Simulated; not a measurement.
Fe3Se4: band-structure calculation

Fe3Se4 (C2/m, 7 atoms in the cell), computed with DFT PBE without spin polarisation, scalar-relativistic, plane waves, PAW, no spin polarisation.

The structure derives from an entry of the Crystallography Open Database.

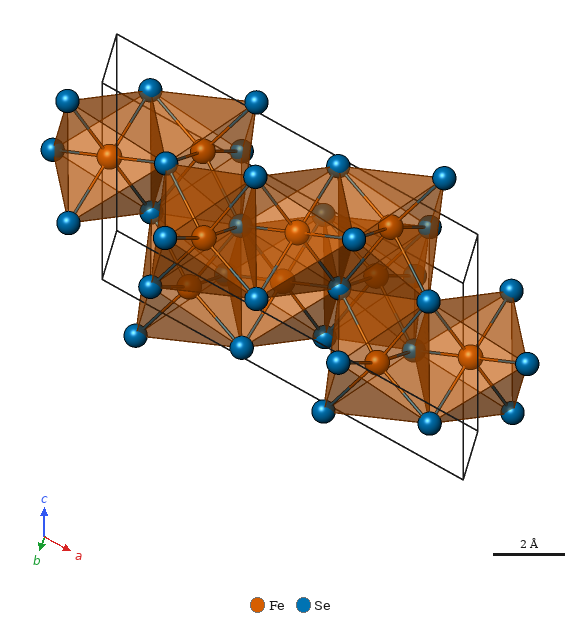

*The input geometry (polyhedral view of the cell 2 times as large as that of the calculation, set on its symmetry axes, seen at an oblique angle; polyhedra are completed across the faces of the cell).*

Input:
```yaml
crystal:
  lattice:
    - [5.8701320904, -1.7705652766, -0.1522312924]
    - [5.8701320904, 1.7705652766, -0.1522312924]
    - [-2.7750437658, 0.0, 5.3754352574]
  atoms:
    - { symbol: Fe, position: [0.2412196436, 0.2412196436, 0.2082520148] }
    - { symbol: Fe, position: [0.7587803564, 0.7587803564, 0.7917479852] }
    - { symbol: Fe, position: [0.5, 0.5, 0.5] }
    - { symbol: Se, position: [0.3866698057, 0.3866698057, 0.0466363576] }
    - { symbol: Se, position: [0.6133301943, 0.6133301943, 0.9533636424] }
    - { symbol: Se, position: [0.8633512868, 0.8633512868, 0.5196314021] }
    - { symbol: Se, position: [0.1366487132, 0.1366487132, 0.4803685979] }
basis:
  ecutwfc: 420
  ecutrho_ratio: 4
kpoints:
  mp_grid: { grid: [10, 10, 6] }
  band_path:
    path:
      - [[0.0, 0.0, 0.0], [-0.27959264, 0.27959264, 0.0]]
      - [[-0.72040736, -0.27959264, 0.0], [-0.5, -0.5, 0.0], [0.0, 0.0, 0.0], [-0.5, -0.5, 0.5], [-0.74807563, -0.25192437, 0.5]]
      - [[-0.25192437, 0.25192437, 0.5], [0.0, 0.0, 0.5], [0.0, 0.0, 0.0]]
      - [[-0.5, 0.0, 0.5], [0.0, 0.0, 0.0], [-0.5, 0.0, 0.0]]
    npoints: 14
hamiltonian:
  xc: pbe
scf:
  occupations: { method: gaussian, width: 0.05 }
  n_extra_bands: 28
output:
  forces: true
  stress: true
  eigenvalues: true
  populations: true
  dos: { projected: true, de: 0.02, nscf_kmesh: { grid: [15, 15, 9] } }
  bader: true
```

Machine: 2 threads of Intel Xeon (Sapphire Rapids), 32 GiB of memory available, shared host.

Run as:
```bash
dft run input.yaml --threads 2 --pin off --max-ram 5120MiB --backend cpu --events-out ev --progress --plain --runs-dir out
```

Log:
```
scf.n_extra_bands = 28 over 56 filled bands (N_el = 112.0): the run solves 84 bands
Engine: dft, x86_64-unknown-linux-gnu
Pseudopotentials: kind: paw
Pseudopotential: Fe, paw, valence charge 16, recommended cutoff 420 eV (normal), Fe.paw
Pseudopotential: Se, paw, valence charge 16, recommended cutoff 420 eV (normal), Se.paw
Functional definition: PBE
  parameter kappa = 0.804
  parameter beta = 0.06672455060314922
  exchange = pbe_x(kappa = kappa, mu = beta*pi^2/3)
  correlation = pbe_c(beta = beta)
Crystal: 7 atoms, lattice volume = 110.243 Å³
Basis set: ecut = 420 eV, 2145 PW (Γ), exchange–correlation on 90×90×90 points (8 copies of the dense FFT grid, shifted against one another)
Bands: 84, of which v1, the nominal top of the filled ones, is band 56 counted from 1 (55 counted from 0)
Symmetry: 4 space group operations
Space group: C2/m (ITA 12), of the structure as read, at distance tolerance 4.8e-5 Å
k-points: 172 of 600
Non-local potential: Fe, projectors of the file, l = 0: 3, l = 1: 2, l = 2: 3, l = 3: 1
Non-local potential: Se, projectors of the file, l = 0: 2, l = 1: 2, l = 2: 3, l = 3: 1
PAW form: soft (Blöchl's): semilocal exchange-correlation on the pseudo side does not see the compensation charge
PAW one-centre angular grid: Fe, 590 points (default); XC on 64 Gauss nodes
PAW one-centre angular grid: Se, 590 points (default); XC on 64 Gauss nodes
Initial density: superposition of atomic densities (neutral atoms: chi_scale 0, normalization atom), corrected by the library's trained network
Initial wavefunctions: pseudopotential atomic-orbital guess
Functional: x = pbe(κ = 0.804, μ = 0.2195149727645171), c = pbe(β = 0.06672455060314922)
SCF iter   1: F=—  HF=-35319.201596 eV  |F-HF|=—  |Δ(HF+E_count)|=         —  Δρ=1.19e-2  dr2=4.06e-2  ethr=1.77e-3  ⟨swp⟩=5.5  Hψ=55479  notcnv=0  defer=1059
preconditioner: auto → LDOS  [metal: Δε(μ)=0.002 eV  Ē_g=12.986 eV  σ=0.050 eV  W_gap=0.02  n_scr=38 (ndim 8)  ℏωp=24.5 eV  f_vac=0.016  D(μ)=4.40/eV (n_scr^D=38)  β→1.0]
SCF iter   2: F=—  HF=-35319.205779 eV  |F-HF|=—  |Δ(HF+E_count)|=   4.18e-3  Δρ=1.25e-2  dr2=7.63e-2  ethr=3.63e-5  ⟨swp⟩=2.0  Hψ=27476  notcnv=0  defer=3611
SCF iter   3: F=—  HF=-35319.187687 eV  |F-HF|=—  |Δ(HF+E_count)|=   1.81e-2  Δρ=2.79e-3  dr2=8.57e-3  ethr=3.63e-5  ⟨swp⟩=2.0  Hψ=15478  notcnv=0  defer=3611
SCF iter   4: F=—  HF=-35319.187137 eV  |F-HF|=—  |Δ(HF+E_count)|=   5.50e-4  Δρ=8.84e-4  dr2=3.46e-4  ethr=7.66e-6  ⟨swp⟩=2.0  Hψ=14691  notcnv=0  defer=3611
SCF iter   5: F=—  HF=-35319.187013 eV  |F-HF|=—  |Δ(HF+E_count)|=   1.24e-4  Δρ=2.82e-4  dr2=7.90e-5  ethr=3.09e-7  ⟨swp⟩=2.0  Hψ=19441  notcnv=0  defer=3611
SCF iter   6: F=—  HF=-35319.187072 eV  |F-HF|=—  |Δ(HF+E_count)|=   5.86e-5  Δρ=1.08e-4  dr2=1.37e-5  ethr=7.05e-8  ⟨swp⟩=1.0  Hψ=10836  notcnv=0  defer=3611
SCF iter   7: F=—  HF=-35319.187071 eV  |F-HF|=—  |Δ(HF+E_count)|=   9.85e-7  Δρ=2.58e-5  dr2=8.09e-7  ethr=1.22e-8  ⟨swp⟩=1.1  Hψ=10845  notcnv=0  defer=3611
SCF iter   8: F=-35319.187071 eV  HF=-35319.187071 eV  |F-HF|=7.85e-9  |Δ(HF+E_count)|=   5.41e-9  Δρ=4.44e-6  dr2=1.48e-8  ethr=8.93e-11  ⟨swp⟩=9.9  Hψ=79449  notcnv=0
SCF 1 converged in 8 iterations: F = -35319.187071 eV  dr2 = 1.48e-8
  greatest PAW one-centre occupation: 1.001 electrons in one spin orbital (limit 2), on the Fe atom at site 2 (counted from 0), in its partial waves of l = 1
```

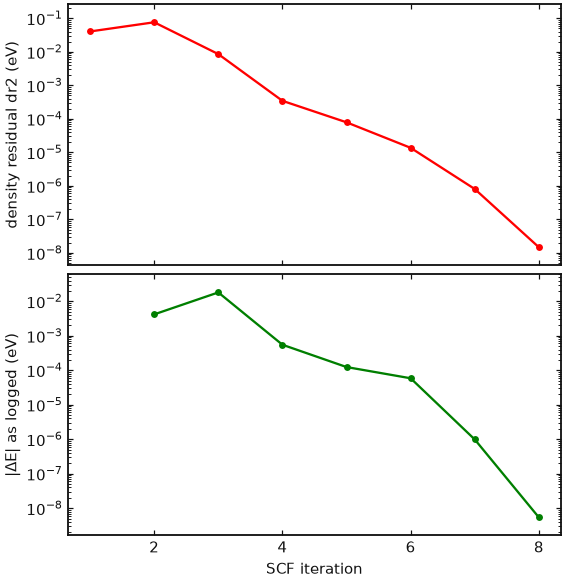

*Convergence of the self-consistent field: density residual dr2 and size of the energy change against the SCF iteration.*

The residual falls almost steadily, with no more than small rises.

```
NSCF: frozen V_eff on 130 k-points
NSCF: frozen V_eff on 544 k-points
SCF converged after 8 iterations
Free energy (F): -35319.187071 eV
Harris-Foulkes:  -35319.187071 eV  (|F-HF|=7.85e-9)
Internal energy: -35319.181142 eV  (E = F + TS)
E sigma→0 (E₀):  -35319.184106 eV
Entropy (-TS):   -0.005929 eV (-0.847 meV/atom)
Fermi energy:    14.438895 eV
--- Per-component energies (eV) ---
  E_band       = -2027.918887
  E_kinetic    = 1540.472239
  E_local      = -15970.912778  (includes V_loc(G=0)·N_el)
  E_nonlocal   = -1721.922656
  E_hartree    = 7503.206683
  E_xc         = -773.589335
  E_vxc        = -852.922267  (∫ρ·V_xc dr)
  E_paw        = -11748.576105  (= ΣΔE_a)
  E_vpaw       = -29.047050  (= ΣTr[D̂ρ^β])
  E_aug_tail   = 0.000344  (compensation charges beyond the density's cutoff)
  E_ewald      = -14147.859534
  E_smearing   = -0.005929  (= −TS)
  E_closure    = -0.000000  (closes the sum)
  Σ components = -35319.187071   (vs F -35319.187071, Δ=0.00e0)
--- Forces (eV/Å), atoms counted from 1 ---
  atom   1  Fe     0.00058108    -0.00000000     0.00084051
  atom   2  Fe    -0.00058108     0.00000000    -0.00084051
  atom   3  Fe     0.00000000     0.00000000     0.00000000
  atom   4  Se     0.00134966    -0.00000000    -0.00340070
  atom   5  Se    -0.00134966     0.00000000     0.00340070
  atom   6  Se     0.00059073     0.00000000    -0.00020076
  atom   7  Se    -0.00059073    -0.00000000     0.00020076
  max |Σ_I F_I| component: 4.34e-19 eV/Å
--- Stress (GPa, compression-positive) ---
        0.005223      -0.000000       0.003536
       -0.000000       0.001784       0.000000
        0.003534       0.000000       0.015602
  P = ⅓ Tr σ = 0.0075 GPa (0.075 kbar)
--- Band table (eV; the first three rows and the last of 172) ---
  k-point 0: bands = ["-72.3223", "-72.3153", "-72.3132", "-38.6441", "-38.5631", "-38.5415", "-38.4038", "-38.3683", "-38.3628", "-38.3602", "-38.3452", "-38.2665", "-34.2041", "-34.2009", "-34.1999", "-34.1976", "-34.1860", "-34.1859", "-34.1714", "-34.1711", "-34.1697", "-34.1681", "-34.0535", "-34.0497", "-34.0480", "-34.0469", "-34.0314", "-34.0310", "-34.0238", "-34.0230", "-34.0199", "-34.0184", "-1.5406", "0.6651", "0.8788", "1.1993", "7.0366", "7.3077", "7.6975", "9.9998", "10.1569", "10.4739", "11.1946", "11.2100", "11.4125", "12.5334", "12.9994", "13.0022", "13.0340", "13.0507", "13.3791", "13.4136", "13.5420", "14.0237", "14.5382", "14.6026", "14.6879", "14.9019", "15.2112", "15.5884", "16.3507", "16.9466", "16.9718", "18.8493", "19.1544", "19.2172", "20.1075", "21.8816", "22.1741", "22.2140", "22.4299", "25.3657", "25.7135", "25.7568", "25.9527", "26.0827", "26.5672", "26.7251", "27.0082", "27.0185", "27.1324", "28.0714", "28.2467", "29.1134"]
  k-point 1: bands = ["-72.3222", "-72.3156", "-72.3130", "-38.6440", "-38.5634", "-38.5413", "-38.4039", "-38.3683", "-38.3628", "-38.3599", "-38.3455", "-38.2665", "-34.2041", "-34.2009", "-34.1999", "-34.1976", "-34.1860", "-34.1859", "-34.1714", "-34.1711", "-34.1697", "-34.1681", "-34.0533", "-34.0497", "-34.0481", "-34.0471", "-34.0314", "-34.0310", "-34.0238", "-34.0230", "-34.0199", "-34.0184", "-1.4325", "0.4622", "0.8720", "1.1560", "7.1671", "7.6548", "7.8725", "10.0019", "10.1318", "10.5522", "11.1713", "11.2083", "11.3103", "12.4413", "12.5233", "12.5785", "12.7982", "13.2434", "13.3577", "13.5764", "13.6795", "13.8716", "14.0937", "14.7437", "14.7727", "14.8366", "15.2547", "15.7729", "16.3565", "16.9020", "16.9025", "18.8432", "19.2476", "19.9441", "20.7115", "21.8640", "22.2904", "22.4149", "22.6909", "24.2817", "24.3423", "25.3585", "25.4933", "26.2144", "26.4532", "26.8352", "27.0567", "27.8238", "28.1140", "28.2738", "28.4880", "29.0085"]
  k-point 2: bands = ["-72.3220", "-72.3162", "-72.3126", "-38.6438", "-38.5640", "-38.5409", "-38.4039", "-38.3683", "-38.3628", "-38.3592", "-38.3461", "-38.2666", "-34.2041", "-34.2009", "-34.1999", "-34.1976", "-34.1860", "-34.1859", "-34.1714", "-34.1711", "-34.1697", "-34.1681", "-34.0529", "-34.0497", "-34.0482", "-34.0474", "-34.0313", "-34.0310", "-34.0238", "-34.0230", "-34.0197", "-34.0185", "-1.1248", "-0.0213", "0.8612", "1.0704", "7.5653", "8.2075", "8.5043", "10.0066", "10.0375", "10.7393", "10.7733", "11.2134", "11.2754", "11.3822", "12.0276", "12.4120", "12.6495", "13.3234", "13.4405", "13.5579", "13.6001", "13.7232", "13.7987", "14.6563", "14.8201", "15.0623", "15.3433", "15.8302", "16.1066", "16.8526", "17.1603", "19.1870", "19.7572", "20.7150", "21.2533", "21.9966", "22.5620", "22.6548", "23.3273", "23.5090", "23.7330", "24.3062", "25.0103", "25.9464", "26.4458", "26.4935", "26.8681", "26.9934", "27.9822", "28.1249", "28.3547", "29.1369"]
  k-point 171: bands = ["-72.3222", "-72.3153", "-72.3132", "-38.6440", "-38.5632", "-38.5416", "-38.4038", "-38.3681", "-38.3630", "-38.3592", "-38.3461", "-38.2665", "-34.2024", "-34.2011", "-34.1995", "-34.1992", "-34.1864", "-34.1856", "-34.1715", "-34.1711", "-34.1692", "-34.1686", "-34.0530", "-34.0496", "-34.0485", "-34.0471", "-34.0315", "-34.0309", "-34.0244", "-34.0224", "-34.0199", "-34.0183", "-0.5737", "-0.5039", "0.6184", "1.0194", "7.8900", "8.5685", "9.5461", "9.7754", "9.8689", "10.3425", "10.4154", "10.7544", "11.1752", "11.4510", "12.0010", "12.4651", "12.9558", "13.2167", "13.3225", "13.3824", "13.4737", "13.8135", "14.3964", "14.7208", "14.9002", "15.0286", "15.0371", "15.7259", "15.9621", "16.4382", "16.9323", "19.6380", "20.0437", "20.1014", "21.0106", "22.7842", "22.8556", "23.0578", "23.2271", "23.6722", "23.9557", "24.7557", "24.7958", "24.8609", "25.7576", "25.9117", "26.1169", "26.8415", "27.8841", "28.0190", "28.5524", "30.3763"]
--- Löwdin populations: 7 sites ---
  site symbol       q [e]
     0     Fe     15.6571
     1     Fe     15.6571
     2     Fe     15.6672
     3     Se     16.0731
     4     Se     16.0731
     5     Se     16.1069
     6     Se     16.1069
  spilling = 0.005882 (of n_electrons = 112.000000)
--- Bader charges: 7 sites ---
  site symbol  charge [e]  shift [e]
     0     Fe      0.5332     0.0067
     1     Fe      0.5332     0.0067
     2     Fe      0.5108     0.0068
     3     Se     -0.3828     0.0046
     4     Se     -0.3828     0.0046
     5     Se     -0.4058     0.0055
     6     Se     -0.4058     0.0055
  estimated error of the sums over rays = 4.0e-4 e
```

File populations.tsv:
```
# site	symbol	l	j	q
# orbitals = lowdin
# n_electrons = 112.000000
# spilling = 0.005882
0	Fe	0_3S	-	1.987810
0	Fe	0_4S	-	0.548338
0	Fe	1_3P	-	5.996946
0	Fe	2_3D	-	7.123964
1	Fe	0_3S	-	1.987810
1	Fe	0_4S	-	0.548338
1	Fe	1_3P	-	5.996946
1	Fe	2_3D	-	7.123964
2	Fe	0_3S	-	1.987870
2	Fe	0_4S	-	0.530971
2	Fe	1_3P	-	5.996964
2	Fe	2_3D	-	7.151366
3	Se	0_4S	-	1.814217
3	Se	1_4P	-	4.258983
3	Se	2_3D	-	9.999895
4	Se	0_4S	-	1.814217
4	Se	1_4P	-	4.258983
4	Se	2_3D	-	9.999895
5	Se	0_4S	-	1.818849
5	Se	1_4P	-	4.288112
5	Se	2_3D	-	9.999900
6	Se	0_4S	-	1.818849
6	Se	1_4P	-	4.288112
6	Se	2_3D	-	9.999900
```

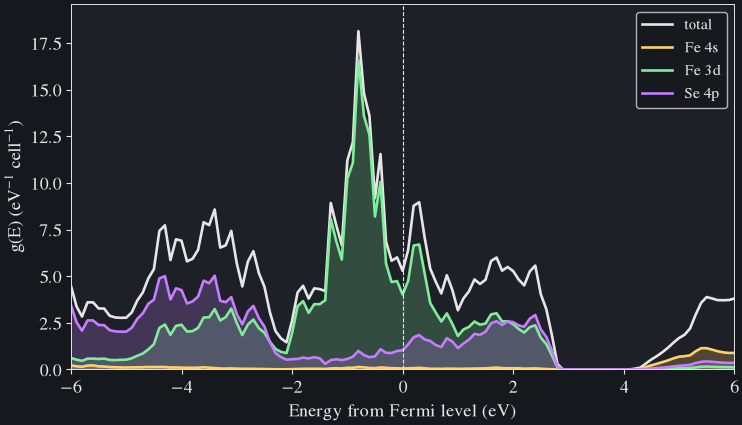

*Density of states (projected on Löwdin-orthogonalised atomic shells), with energies from the Fermi level.*

There are states at the Fermi level: a metal at this level of theory.

Key numbers:

| quantity | value |
| --- | --- |
| outcome | converged |
| space group (tolerance 0.01 Å) | C2/m (12) |
| electrons treated | 112 |
| free energy | −35319.1871 eV |
| Fermi energy | 14.439 eV |
| gap on the k-point mesh | none (metallic) |
| pressure | 0.01 GPa |
| largest force (length of the vector) | 0.004 eV/Å |
| wall time | 2.6 min (CPU time 5.2 min) |
| peak memory | 2.7 GiB |

The run has no spin polarisation, so a magnetic state may lie lower.
